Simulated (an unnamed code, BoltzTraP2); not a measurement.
**How the level of theory moves the band edges of BAs**

Aim: how much do the gap and the masses of BAs depend on the level of theory, and what does each level cost?

Program: the unnamed code. Level of theory: DFT LDA, scalar-relativistic, plane waves, PAW, in the first sound run; inputs show where later runs differ. Results are calculated unless marked as measured.

**What experiment says.**

“Optical properties of cubic boron arsenide” (2019, arxiv:1911.04914) reports for BAs, zinc blende, by spectroscopic ellipsometry (CVT-grown opaque bulk crystals, 300 K): band gap (direct gap from square of absorption coefficient, average of two …) about 4.12 eV [Extrapolated from square of absorption coefficient from ellipsometry; average of two …].

**1. Set-up**

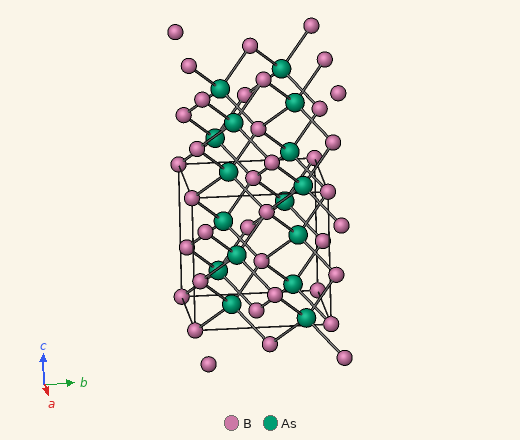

Start, viewed slightly off an axis; boron pink, arsenic teal. 2×1×2 cells are drawn. This picture shows the conventional cell, with its axes. Bonds to atoms that aren't drawn are left out. Some periodic images of atoms are drawn too.

Coordinates:

```cif
data_structure
_symmetry_space_group_name_H-M 'F-43m'
_symmetry_Int_Tables_number 216
_cell_length_a 4.7770
_cell_length_b 4.7770
_cell_length_c 4.7770
_cell_angle_alpha 90.000
_cell_angle_beta 90.000
_cell_angle_gamma 90.000
_cell_volume 109.01
loop_
_atom_site_label
_atom_site_type_symbol
_atom_site_symmetry_multiplicity
_atom_site_Wyckoff_symbol
_atom_site_fract_x
_atom_site_fract_y
_atom_site_fract_z
_atom_site_occupancy
B1 B 4 a 0.00000 0.00000 0.00000 1
As1 As 4 c 0.25000 0.25000 0.25000 1
```

**2. The cell as tabulated**

The cell keeps its given size, so that the results do not carry the functional's error in volume. Symmetry or small forces leave the ions in place.

input.yaml

```yaml
crystal:
  lattice:
    - [0.0, 2.3885, 2.3885]
    - [2.3885, 0.0, 2.3885]
    - [2.3885, 2.3885, 0.0]
  atoms:
    - { symbol: B, position: [0.0, 0.0, 0.0] }
    - { symbol: As, position: [0.75, 0.75, 0.75] }
kpoints:
  mp_grid: { grid: [10, 10, 10] }
hamiltonian:
  xc: lda
scf:
  occupations: { method: gaussian, width: 0.02 }
output:
  forces: true
  stress: true
  eigenvalues: true
  populations: true
```

Command:

```
$ dft run input.yaml --threads 4 --pin off --max-ram 9216MiB --backend cpu --events-out ev --progress --plain --runs-dir out
```

Numbers of over 12 decimals in the logs are rounded to 6 here.

The log of the run:

```text
Engine: dft, aarch64-unknown-linux-gnu
Pseudopotentials: kind: paw
Pseudopotential: B, paw, valence charge 3, recommended cutoff 420 eV (normal), B.paw
Pseudopotential: As, paw, valence charge 15, recommended cutoff 420 eV (normal), As.paw
Functional definition: SPW92
  exchange = slater_x
  correlation = pw_c
Crystal: 2 atoms, lattice volume = 27.252 Å³
Basis set: ecut = 420 eV, 531 PW (Γ)
[...]
k-point 1: bands = [... 5 lower, -4.3873, 9.4512, 10.5398, 10.5398, 14.2244, 14.4895, 14.4895, 16.3644]
  k-point 2: bands = [... 5 lower, -3.9050, 7.0942, 9.9673, 9.9673, 14.0121, 15.2045, 15.2045, 17.9550]
  k-point 46: bands = [... 5 lower, -0.2925, 2.8551, 5.4769, 5.7304, 15.3352, 15.6152, 18.6440, 18.6775]
--- Löwdin populations: 2 sites ---
  site symbol       q [e]
     0      B      3.5644
     1     As     14.3988
  spilling = 0.002042 (of n_electrons = 18.000000)
[key lines of the parts left out:]
SCF converged after 6 iterations
Free energy (F): -4923.519197 eV
Fermi energy:    11.405163 eV
P = ⅓ Tr σ = -3.9275 GPa (-39.275 kbar)
```

Run time: 0.74 s. Hardware: 4 threads of Arm Neoverse V1, shared host; peak memory 0.3 GiB; 2.2 s of CPU time.

This step gave:

| Item | Value |
| --- | --- |
| free energy | -4923.5192 eV |
| pressure | -3.928 GPa |
| energy per atom | -2461.7596 eV |
| volume per atom | 13.63 Å³ |
| VBM k | 0, 0, 0 |
| CBM k | 0, 0.4, 0.4 |
| gap on the ground-state mesh | 1.129 eV |
| direct gap on the ground-state mesh | 3.253 eV |

At this level the gap is 1.13 eV on the k-mesh of the self-consistent run, which can miss the band edges.

**3. Curvature at the band edges**

Central differences along 13 directions give the curvature at each extremum. Two step lengths are used, which the caption names.

input.yaml, the sections that differ from step 2:

```yaml
scf:
  occupations: { method: gaussian, width: 0.01 }
  n_extra_bands: 8
output:
  eigenvalues: true
  eigenstates:
    kpoints:
      - [0.0, 0.400286844, 0.400286844]
      - [0.0, 0.403327977, 0.403327977]
      - [0.003041133, 0.400286844, 0.403327977]
      - [0.003041133, 0.403327977, 0.400286844]
      - [0.002150406, 0.40243725, 0.404587655]
      - [-0.002150406, 0.40243725, 0.400286844]
      - [0.002150406, 0.404587655, 0.40243725]
      - [-0.002150406, 0.400286844, 0.40243725]
      [... 98 more points cut here ...]
checkpoint:
  read: start.run
  write: ck
  compress: false
  write_wavefunctions: false
  write_every: 100000
# crystal, kpoints, hamiltonian: as in step 2
```

The log of the run:

```text
[...]
Crystal: 2 atoms, lattice volume = 27.252 Å³
Basis set: ecut = 420 eV, 531 PW (Γ)
Bands: 17, of which v1, the nominal top of the filled ones, is band 9 counted from 1 (8 counted from 0)
Symmetry: 24 space group operations
[...]
k-points: 47 of 1000 (time reversal used)
[...]
--- Band table (eV; the first three rows and the last of 47) ---
  k-point 0: bands = [... 5 lower, -4.5508, 10.8406, 10.8406, 10.8406, 14.0938, 14.0938, 14.0938, 15.4874, ... 4 higher]
  k-point 1: bands = [... 5 lower, -4.3873, 9.4512, 10.5398, 10.5398, 14.2244, 14.4895, 14.4895, 16.3644, ... 4 higher]
  k-point 2: bands = [... 5 lower, -3.9050, 7.0942, 9.9673, 9.9673, 14.0121, 15.2045, 15.2045, 17.9550, ... 4 higher]
  k-point 46: bands = [... 5 lower, -0.2925, 2.8551, 5.4768, 5.7304, 15.3352, 15.6152, 18.6440, 18.6775, ... 4 higher]
[key lines of the parts left out:]
SCF converged after 2 iterations
Free energy (F): -4923.519197 eV
Fermi energy:    11.405250 eV
```

It took 1.4 s on 4 threads; peak memory 0.29 GiB.

Numbers from this step:

| Quantity | Value |
| --- | --- |
| gap | 1.129 eV |
| least direct gap at the extrema | 3.253 eV |

Principal masses from central differences at 0.008 and 0.03 1/Å; none where several bands meet, where no mass tensor could be fitted or where the gap at the point is too small for a parabola. Band extrema:

| band | point | k1 | k2 | k3 | valleys in the zone | degeneracy | E - E_VBM (eV) | direct gap there (eV) | m1 (m_e) | m2 (m_e) | m3 (m_e) | DOS mass of one valley (m_e) | conductivity mass (m_e) | non-parabolicity (1/eV) |
| --- | --- | --- | --- | --- | --- | --- | --- | --- | --- | --- | --- | --- | --- | --- |
| conduction | Γ-X 0.80 | 0 | 0.4003 | 0.4003 | 6 | 1 | 1.129 | 4.974 | 0.214 | 0.214 | 1.11 | 0.371 | 0.293 | - |
| valence | Γ | 0 | 0 | 0 | 1 | 3 | 0 | 3.253 | - | - | - | - | - | - |

The refined gap is 1.129 eV, within a few meV of the value on the ground-state mesh. The valence top is threefold here, which spin–orbit coupling would split.

**4. Self-consistent run, PBE**

This step: DFT PBE, scalar-relativistic, plane waves, PAW (unnamed code).

input.yaml, the sections that differ from step 3:

```yaml
hamiltonian:
  xc: pbe
scf:
  occupations: { method: gaussian, width: 0.01 }
output:
  forces: true
  stress: true
  eigenvalues: true
  populations: true
# crystal, kpoints: as in step 3
# checkpoint: removed
```

The log of the run:

```text
[...]
Crystal: 2 atoms, lattice volume = 27.252 Å³
Basis set: ecut = 420 eV, 531 PW (Γ), exchange–correlation on 48×48×48 points (8 copies of the dense FFT grid, shifted against one another)
Bands: 13, of which v1, the nominal top of the filled ones, is band 9 counted from 1 (8 counted from 0)
Symmetry: 24 space group operations
[...]
k-points: 47 of 1000 (time reversal used)
[...]
k-point 1: bands = [... 5 lower, -4.1133, 9.7311, 10.8247, 10.8247, 14.5513, 14.8042, 14.8042, 16.6770]
  k-point 2: bands = [... 5 lower, -3.6289, 7.3682, 10.2508, 10.2508, 14.3338, 15.5229, 15.5229, 18.3088]
  k-point 46: bands = [... 5 lower, 0.0472, 3.0160, 5.7739, 6.0280, 15.6618, 15.9932, 18.9577, 19.0721]
--- Löwdin populations: 2 sites ---
  site symbol       q [e]
     0      B      3.5943
     1     As     14.3678
  spilling = 0.002105 (of n_electrons = 18.000000)
[key lines of the parts left out:]
SCF converged after 6 iterations
Free energy (F): -5012.100282 eV
Fermi energy:    11.717844 eV
P = ⅓ Tr σ = 2.7690 GPa (27.690 kbar)
```

Elapsed: 0.73 s, on 4 threads; peak memory 0.31 GiB; 2.3 s of CPU time.

Numbers from this step:

| Item | Value |
| --- | --- |
| free energy | -5012.1003 eV |
| pressure | 2.769 GPa |
| energy per atom | -2506.0501 eV |
| gap on the ground-state mesh | 1.184 eV |
| direct gap on the ground-state mesh | 3.281 eV |

Against step 2 (now PBE and smearing width 0.01 eV), the gap on the ground-state mesh goes from 1.13 to 1.18 eV.

**5. Curvature at the band edges, PBE**

input.yaml, the sections that differ from step 4:

```yaml
scf:
  occupations: { method: gaussian, width: 0.01 }
  n_extra_bands: 8
output:
  eigenvalues: true
  eigenstates:
    kpoints:
      - [0.0, 0.399033025, 0.399033025]
      - [0.0, 0.402074158, 0.402074158]
      - [0.003041133, 0.399033025, 0.402074158]
      - [0.003041133, 0.402074158, 0.399033025]
      - [0.002150406, 0.401183431, 0.403333836]
      - [-0.002150406, 0.401183431, 0.399033025]
      - [0.002150406, 0.403333836, 0.401183431]
      - [-0.002150406, 0.399033025, 0.401183431]
      [... 98 more points cut here ...]
checkpoint:
  read: start.run
  write: ck
  compress: false
  write_wavefunctions: false
  write_every: 100000
# crystal, kpoints, hamiltonian: as in step 4
```

The log of the run:

```text
Warning: checkpoint.read: basis.xc_grid differs: saved 2, current 1 (points along each axis for each point of the dense box; where the key is left out runs that use forces, runs that use the stress, dielectric runs by a finite field, finite-displacement phonons, runs of phonons.displacement_patterns under a GGA or a meta-GGA, phonons by method: dfpt, dielectric runs by the response, runs on support functions, runs on [...]
[...]
--- Band table (eV; the first three rows and the last of 47) ---
  k-point 0: bands = [... 5 lower, -4.2776, 11.1258, 11.1258, 11.1258, 14.4068, 14.4068, 14.4068, 15.7993, ... 4 higher]
  k-point 1: bands = [... 5 lower, -4.1133, 9.7311, 10.8247, 10.8247, 14.5513, 14.8042, 14.8042, 16.6770, ... 4 higher]
  k-point 2: bands = [... 5 lower, -3.6289, 7.3682, 10.2508, 10.2508, 14.3338, 15.5229, 15.5229, 18.3088, ... 4 higher]
  k-point 46: bands = [... 5 lower, 0.0473, 3.0160, 5.7739, 6.0280, 15.6618, 15.9932, 18.9577, 19.0721, ... 4 higher]
[key lines of the parts left out:]
SCF converged after 2 iterations
Free energy (F): -5012.100282 eV
Fermi energy:    11.717845 eV
```

Wall time 1.4 s (4 threads); peak memory 0.29 GiB.

This step gave:

| Property | Result |
| --- | --- |
| gap | 1.184 eV |
| least direct gap at the extrema | 3.281 eV |

Principal masses from central differences at 0.008 and 0.03 1/Å; none where several bands meet, where no mass tensor could be fitted or where the gap at the point is too small for a parabola. Band extrema:

```csv
band,point,k1,k2,k3,valleys in the zone,degeneracy,E - E_VBM (eV),direct gap there (eV),m1 (m_e),m2 (m_e),m3 (m_e),DOS mass of one valley (m_e),conductivity mass (m_e),non-parabolicity (1/eV)
conduction,Γ-X 0.80,0,0.399,0.399,6,1,1.184,5.029,0.215,0.215,1.1,0.37,0.294,-
valence,Γ,0,0,0,1,3,0,3.281,-,-,-,-,-,-
```

The gap goes from 1.13 eV at the first level to 1.18 eV.

**6. Ground state, PBEsol**

The same cell under PBEsol, so that only the level of theory changes.

This step: DFT PBEsol, scalar-relativistic, plane waves, PAW (unnamed code).

input.yaml, the sections that differ from step 5:

```yaml
hamiltonian:
  xc: pbesol
scf:
  occupations: { method: gaussian, width: 0.01 }
output:
  forces: true
  stress: true
  eigenvalues: true
  populations: true
# crystal, kpoints: as in step 5
# checkpoint: removed
```

The log of the run:

```text
[...]
Crystal: 2 atoms, lattice volume = 27.252 Å³
Basis set: ecut = 420 eV, 531 PW (Γ), exchange–correlation on 48×48×48 points (8 copies of the dense FFT grid, shifted against one another)
Bands: 13, of which v1, the nominal top of the filled ones, is band 9 counted from 1 (8 counted from 0)
Symmetry: 24 space group operations
[...]
k-points: 47 of 1000 (time reversal used)
[...]
k-point 1: bands = [... 5 lower, -4.2375, 9.6298, 10.7306, 10.7306, 14.4191, 14.6786, 14.6786, 16.5698]
  k-point 2: bands = [... 5 lower, -3.7520, 7.2564, 10.1539, 10.1539, 14.1982, 15.3976, 15.3976, 18.1789]
  k-point 46: bands = [... 5 lower, -0.0726, 2.9394, 5.6311, 5.8860, 15.4967, 15.8202, 18.8279, 18.8915]
--- Löwdin populations: 2 sites ---
  site symbol       q [e]
     0      B      3.5776
     1     As     14.3861
  spilling = 0.002013 (of n_electrons = 18.000000)
[key lines of the parts left out:]
SCF converged after 6 iterations
Free energy (F): -4965.767033 eV
Fermi energy:    11.577085 eV
P = ⅓ Tr σ = -0.7971 GPa (-7.971 kbar)
```

It took 0.74 s on 4 threads; peak memory 0.31 GiB; 2.3 s of CPU time.

Numbers from this step:

```yaml
free_energy: -4965.7670 eV
pressure: -0.7971 GPa
energy_per_atom: -2482.8835 eV
gap_on_the_ground_state_mesh: 1.085 eV
direct_gap_on_the_ground_state_mesh: 3.244 eV
```

Against step 4 (now PBEsol), the gap on the ground-state mesh goes from 1.18 to 1.09 eV and the direct gap on the ground-state mesh goes from 3.28 eV to 3.24 eV.

**7. Effective masses, PBEsol**

input.yaml, the sections that differ from step 6:

```yaml
scf:
  occupations: { method: gaussian, width: 0.01 }
  n_extra_bands: 8
output:
  eigenvalues: true
  eigenstates:
    kpoints:
      - [0.0, 0.401218405, 0.401218405]
      - [0.0, 0.404259537, 0.404259537]
      - [0.003041133, 0.401218405, 0.404259537]
      - [0.003041133, 0.404259537, 0.401218405]
      - [0.002150406, 0.40336881, 0.405519216]
      - [-0.002150406, 0.40336881, 0.401218405]
      - [0.002150406, 0.405519216, 0.40336881]
      - [-0.002150406, 0.401218405, 0.40336881]
      [... 98 more points cut here ...]
checkpoint:
  read: start.run
  write: ck
  compress: false
  write_wavefunctions: false
  write_every: 100000
# crystal, kpoints, hamiltonian: as in step 6
```

The log of the run:

```text
[...]
Crystal: 2 atoms, lattice volume = 27.252 Å³
Basis set: ecut = 420 eV, 531 PW (Γ)
Bands: 17, of which v1, the nominal top of the filled ones, is band 9 counted from 1 (8 counted from 0)
Symmetry: 24 space group operations
[...]
k-points: 47 of 1000 (time reversal used)
[...]
--- Band table (eV; the first three rows and the last of 47) ---
  k-point 0: bands = [... 5 lower, -4.4021, 11.0346, 11.0346, 11.0346, 14.2783, 14.2783, 14.2783, 15.6934, ... 4 higher]
  k-point 1: bands = [... 5 lower, -4.2375, 9.6298, 10.7306, 10.7306, 14.4191, 14.6786, 14.6786, 16.5698, ... 4 higher]
  k-point 2: bands = [... 5 lower, -3.7520, 7.2564, 10.1539, 10.1539, 14.1982, 15.3976, 15.3976, 18.1789, ... 4 higher]
  k-point 46: bands = [... 5 lower, -0.0726, 2.9394, 5.6311, 5.8860, 15.4967, 15.8201, 18.8279, 18.8915, ... 4 higher]
[key lines of the parts left out:]
SCF converged after 2 iterations
Free energy (F): -4965.767034 eV
Fermi energy:    11.577081 eV
```

The job ended after 1.4 s (4 threads; peak memory 0.3 GiB).

This step gave:

* gap: 1.085 eV
* least direct gap at the extrema: 3.244 eV

Principal masses from central differences at 0.008 and 0.03 1/Å; none where several bands meet, where no mass tensor could be fitted or where the gap at the point is too small for a parabola. Band extrema:

| band | point | k1 | k2 | k3 | valleys in the zone | degeneracy | E - E_VBM (eV) | direct gap there (eV) | m1 (m_e) | m2 (m_e) | m3 (m_e) | DOS mass of one valley (m_e) | conductivity mass (m_e) | non-parabolicity (1/eV) |
| --- | --- | --- | --- | --- | --- | --- | --- | --- | --- | --- | --- | --- | --- | --- |
| conduction | Γ-X 0.80 | 0 | 0.4012 | 0.4012 | 6 | 1 | 1.085 | 4.961 | 0.212 | 0.212 | 1.09 | 0.366 | 0.29 | - |
| valence | Γ | 0 | 0 | 0 | 1 | 3 | 0 | 3.244 | - | - | - | - | - | - |

The gap goes from 1.13 eV at the first level to 1.08 eV.

**8. Ground state, r2SCAN**

The same cell under r2SCAN, with the cutoff that its files recommend.

This step: DFT r2SCAN, scalar-relativistic, plane waves, PAW (unnamed code).

input.yaml, the sections that differ from step 7:

```yaml
hamiltonian:
  xc: r2scan
scf:
  occupations: { method: gaussian, width: 0.01 }
output:
  forces: true
  stress: true
  eigenvalues: true
  populations: true
# crystal, kpoints: as in step 7
# checkpoint: removed
```

The log of the run:

```text
[...]
Crystal: 2 atoms, lattice volume = 27.252 Å³
Basis set: ecut = 500 eV, 701 PW (Γ), exchange–correlation on 100×100×100 points (64 copies of the dense FFT grid, shifted against one another)
Bands: 13, of which v1, the nominal top of the filled ones, is band 9 counted from 1 (8 counted from 0)
Symmetry: 24 space group operations
[...]
k-point 1: bands = [... 5 lower, -4.9537, 9.5653, 10.7156, 10.7156, 14.7138, 14.9054, 14.9054, 17.0404]
  k-point 2: bands = [... 5 lower, -4.4440, 7.0798, 10.1034, 10.1034, 14.5324, 15.6740, 15.6740, 18.7877]
  k-point 46: bands = [... 5 lower, -0.5138, 2.3767, 5.4302, 5.6923, 15.9261, 16.3025, 19.3294, 19.5050]
--- Löwdin populations: 2 sites ---
  site symbol       q [e]
     0      B      3.5768
     1     As     14.3821
  spilling = 0.002285 (of n_electrons = 18.000000)
[key lines of the parts left out:]
SCF converged after 6 iterations
Free energy (F): -5021.341475 eV
Fermi energy:    11.723161 eV
P = ⅓ Tr σ = 0.6110 GPa (6.110 kbar)
```

It took 1.6 s on 4 threads; peak memory 0.38 GiB; 5.4 s of CPU time.

Numbers from this step:

```yaml
free_energy: -5021.3415 eV
pressure: 0.6110 GPa
energy_per_atom: -2510.6707 eV
gap_on_the_ground_state_mesh: 1.370 eV
direct_gap_on_the_ground_state_mesh: 3.442 eV
```

Against step 6 (now r2SCAN and cutoff 500 eV), the gap on the ground-state mesh goes from 1.09 to 1.37 eV and the direct gap on the ground-state mesh goes from 3.24 eV to 3.44 eV. The first move goes the expected way: in the generalised Kohn-Sham scheme the meta-GGA's τ-dependent potential widens gaps.

**9. Effective masses, r2SCAN**

input.yaml, the sections that differ from step 8:

```yaml
scf:
  occupations: { method: gaussian, width: 0.01 }
  n_extra_bands: 8
output:
  eigenvalues: true
  eigenstates:
    kpoints:
      - [0.0, 0.396974574, 0.396974574]
      - [0.0, 0.400015707, 0.400015707]
      - [0.003041133, 0.396974574, 0.400015707]
      - [0.003041133, 0.400015707, 0.396974574]
      - [0.002150406, 0.399124979, 0.401275385]
      - [-0.002150406, 0.399124979, 0.396974574]
      - [0.002150406, 0.401275385, 0.399124979]
      - [-0.002150406, 0.396974574, 0.399124979]
      [... 98 more points cut here ...]
checkpoint:
  read: start.run
  write: ck
  compress: false
  write_wavefunctions: false
  write_every: 100000
# crystal, kpoints, hamiltonian: as in step 8
```

The log of the run:

```text
[...]
Crystal: 2 atoms, lattice volume = 27.252 Å³
Basis set: ecut = 500 eV, 701 PW (Γ), exchange–correlation on 100×100×100 points (64 copies of the dense FFT grid, shifted against one another)
Bands: 17, of which v1, the nominal top of the filled ones, is band 9 counted from 1 (8 counted from 0)
Symmetry: 24 space group operations
[...]
k-points: 47 of 1000 (time reversal used)
[...]
--- Band table (eV; the first three rows and the last of 47) ---
  k-point 0: bands = [... 5 lower, -5.1265, 11.0380, 11.0380, 11.0380, 14.4797, 14.4797, 14.4797, 16.1569, ... 4 higher]
  k-point 1: bands = [... 5 lower, -4.9537, 9.5653, 10.7156, 10.7156, 14.7138, 14.9054, 14.9054, 17.0405, ... 4 higher]
  k-point 2: bands = [... 5 lower, -4.4440, 7.0798, 10.1034, 10.1034, 14.5324, 15.6740, 15.6740, 18.7877, ... 4 higher]
  k-point 46: bands = [... 5 lower, -0.5139, 2.3768, 5.4302, 5.6923, 15.9261, 16.3025, 19.3294, 19.5050, ... 4 higher]
[key lines of the parts left out:]
SCF converged after 2 iterations
Free energy (F): -5021.341475 eV
Fermi energy:    11.723169 eV
```

Run time: 2.8 s. Hardware: 4 threads; peak memory 0.35 GiB.

Numbers from this step:

* gap: 1.370 eV
* least direct gap at the extrema: 3.442 eV

Principal masses from central differences at 0.008 and 0.03 1/Å; none where several bands meet, where no mass tensor could be fitted or where the gap at the point is too small for a parabola. Band extrema:

```csv
band,point,k1,k2,k3,valleys in the zone,degeneracy,E - E_VBM (eV),direct gap there (eV),m1 (m_e),m2 (m_e),m3 (m_e),DOS mass of one valley (m_e),conductivity mass (m_e),non-parabolicity (1/eV)
conduction,Γ-X 0.79,0,0.397,0.397,6,1,1.37,5.431,0.208,0.208,1.07,0.359,0.284,-
valence,Γ,0,0,0,1,3,0,3.442,-,-,-,-,-,-
```

The gap goes from 1.13 eV at the first level to 1.37 eV.

(Part 1 of 2 ends here.)

[Launcher and loader lines and one remark on files are left out of these logs.]

[Logs are printed without paths, hosts, clocks, repeated set-up lines and the standing remarks that a program may print on its own settings, such as how far it seeks lower states.]

[Hosts, paths, dates, database ids (printed as entryN), source tags and the programs' standing remarks are cut or masked in the printed files.]
